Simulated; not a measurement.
**Run report: C3H4Cl3InN2 (charge −2), single-point calculation**

- system: C3H4Cl3InN2 (In(pzH)Cl3), charge −2
- method: RKS PBE-d4/def2-SVP

Some settings of this run were made unusual or wrong on purpose. The geometry comes from this level: PBE-D4/def2-SVP. Figures and captions count atoms from 1; the log counts them from 0 in places.

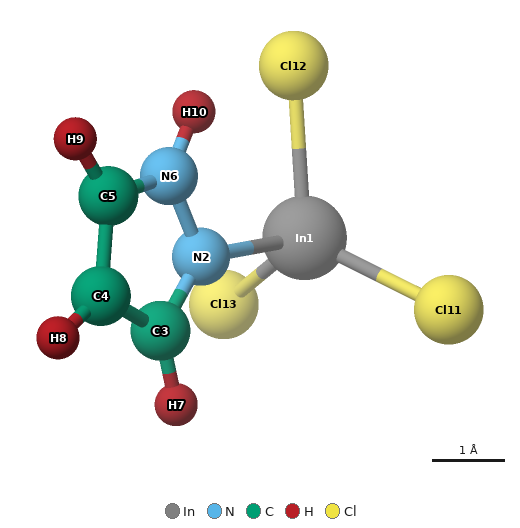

*The structure as given in the input (ball-and-stick view, seen at a tilt; atoms are numbered from 1 in the order of the input). Sticks mark near contacts.*

### Outcome

| quantity | value |
| --- | --- |
| outcome | converged |
| total energy | −48859.4040 eV |
| mean-field energy | −48858.8650 eV |
| dispersion energy | −0.5390 eV |
| SCF solution under orbital rotations | stable |
| largest force (length of the vector) | 3.817 eV/Å |
| hardware | 4 threads of Intel Xeon @ 2.50GHz, 180 GiB of memory available, shared host |
| wall time | 7.5 s (CPU time 26 s) |
| peak memory | 0.29 GiB |

A setting was made wrong on purpose: charge. The program still converged, but the numbers can't be taken as results for the intended system.

### The input
```yaml
crystal:
  periodic: [false, false, false]
  atoms:
    - {symbol: In, position_ang: [0.072859, -0.086346, -2.436354]}
    - {symbol: N, position_ang: [0.007828, -0.194058, -0.161938]}
    - {symbol: C, position_ang: [0.003098, -1.165799, 0.768497]}
    - {symbol: C, position_ang: [-0.045842, -0.592488, 2.055182]}
    - {symbol: C, position_ang: [-0.070205, 0.788520, 1.834984]}
    - {symbol: N, position_ang: [-0.036585, 0.976224, 0.496611]}
    - {symbol: H, position_ang: [0.034755, -2.218735, 0.465904]}
    - {symbol: H, position_ang: [-0.061562, -1.110670, 3.018773]}
    - {symbol: H, position_ang: [-0.108537, 1.636051, 2.527853]}
    - {symbol: H, position_ang: [-0.040424, 1.835396, -0.088018]}
    - {symbol: Cl, position_ang: [2.149088, -1.042459, -3.025713]}
    - {symbol: Cl, position_ang: [0.004887, 2.328095, -2.309830]}
    - {symbol: Cl, position_ang: [-1.909348, -1.153722, -3.145970]}
basis:
  gaussian: {orbitals: def2-SVP}
total_charge: -2
hamiltonian: {xc: {name: PBE}, dispersion: d4}
scf: {omitted_lower_state_checks: [starts]}
output: {forces: true}
```

Command:
```bash
dft run in.yaml --threads 4 --pin off --events-out ev --progress --plain --max-ram 4787MiB
```

### The program's output
```
Functional definition: PBE
  name "PBE"
  cite "Perdew, Burke & Ernzerhof, Phys. Rev. Lett. 77, 3865 (1996) doi:10.1103/PhysRevLett.77.3865"
  parent pbe
  parameter kappa = 0.804
  parameter beta = 0.06672455060314922
  exchange = pbe_x(kappa = kappa, mu = beta*pi^2/3)
  correlation = pbe_c(beta = beta)
these checks for a lower state are left out or cut short: starts
1951 factors; their error is unknown
mean field evaluation 1: about -48851.8362 eV, gradient 4.6e1 eV
mean field evaluation 2: about -48817.1301 eV, gradient 1.2e2 eV
mean field evaluation 4: about -48847.6875 eV, gradient 4.9e1 eV
mean field evaluation 8: about -48857.5932 eV, gradient 1.5e1 eV
mean field evaluation 16: about -48858.7852 eV, gradient 1.7e0 eV
mean field -48858.86495813 eV, -1795.5301694832 hartree, gradient 1.4e-5 eV, S^2 0.000000; 0 other end points of the search recorded, 0 dependent functions left out
the calculation of the forces begins
reference -48858.86501802 eV, -1795.5301716840 hartree; 55, 55 occupied and 115, 115 virtual orbitals, 1951 factors
Total energy: -48859.40398242 eV, -1795.5499782604 hartree
Atom 0 at     0.072859    -0.086346    -2.436354 Å, force     0.290654     0.113386    -0.476554 eV/Å
Atom 1 at     0.007828    -0.194058    -0.161938 Å, force    -0.690132    -0.646613    -0.188124 eV/Å
Atom 2 at     0.003098    -1.165799     0.768497 Å, force     0.380271    -0.041631     0.901926 eV/Å
Atom 3 at    -0.045842    -0.592488     2.055182 Å, force     0.191085    -0.530613    -0.382744 eV/Å
Atom 4 at    -0.070205     0.788520     1.834984 Å, force    -0.341800     0.310142     1.426946 eV/Å
Atom 5 at    -0.036585     0.976224     0.496611 Å, force     0.126098     1.027275    -0.697447 eV/Å
Atom 6 at     0.034755    -2.218735     0.465904 Å, force    -0.178071    -0.202595    -0.151637 eV/Å
Atom 7 at    -0.061562    -1.110670     3.018773 Å, force    -0.120209    -0.177464     0.453094 eV/Å
Atom 8 at    -0.108537     1.636051     2.527853 Å, force     0.415686     0.268935     0.305063 eV/Å
Atom 9 at    -0.040424     1.835396    -0.088018 Å, force    -0.389427    -0.017589    -0.142429 eV/Å
Atom 10 at     2.149088    -1.042459    -3.025713 Å, force     3.349304    -1.638699    -0.816064 eV/Å
Atom 11 at     0.004887     2.328095    -2.309830 Å, force    -0.160669     3.060572     0.470066 eV/Å
Atom 12 at    -1.909348    -1.153722    -3.145970 Å, force    -2.872790    -1.525105    -0.702096 eV/Å
Dipole moment:    -0.112033     0.165954     0.533980 e Å
Checks for a lower state left out: starts
```
